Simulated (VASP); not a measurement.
# Band structure of SnAu

SnAu (space group P6₃/mmc, No. 194), a = 4.435 Å and c = 5.667 Å. These bands were taken from an r²SCAN calculation by VASP (8 × 8 × 6 k-points). Zero is the Fermi level.

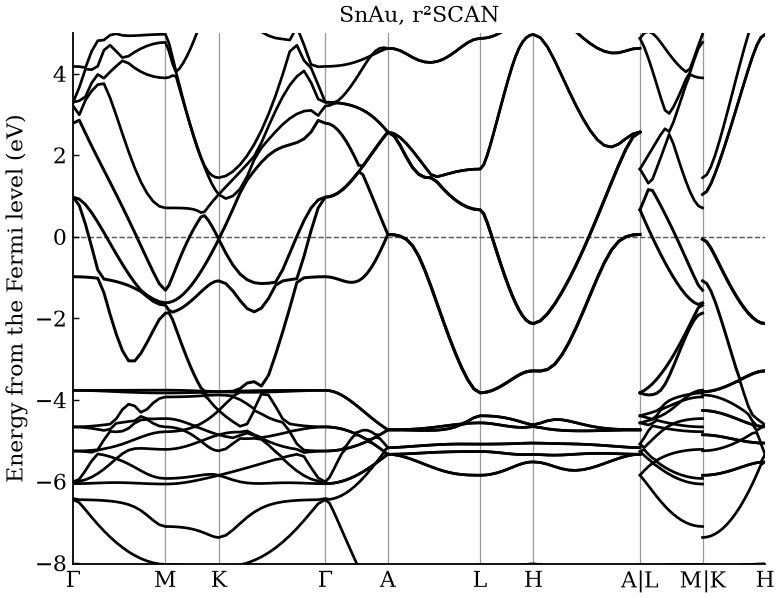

Four bands cross the Fermi level on these lines, so there is no gap. The lowest of them runs from −3.88 eV between L and M (about 13 % of the way from L) to 0.05 eV at A. Another, higher up, runs from −3.83 eV at L to 1.59 eV between A and Γ (about 47 % of the way from A). Spin–orbit coupling is left out; with Au and Sn in the crystal it would split and shift some of these bands, gaps included.

Cost of the run (VASP, SCF and bands, r2SCAN, SnAu, 4 atoms, k-mesh 8×8×6, cutoff 400 eV): 2.5 min of wall time on 4 MPI ranks of Intel Xeon 6975P-C (Granite Rapids), shared host.
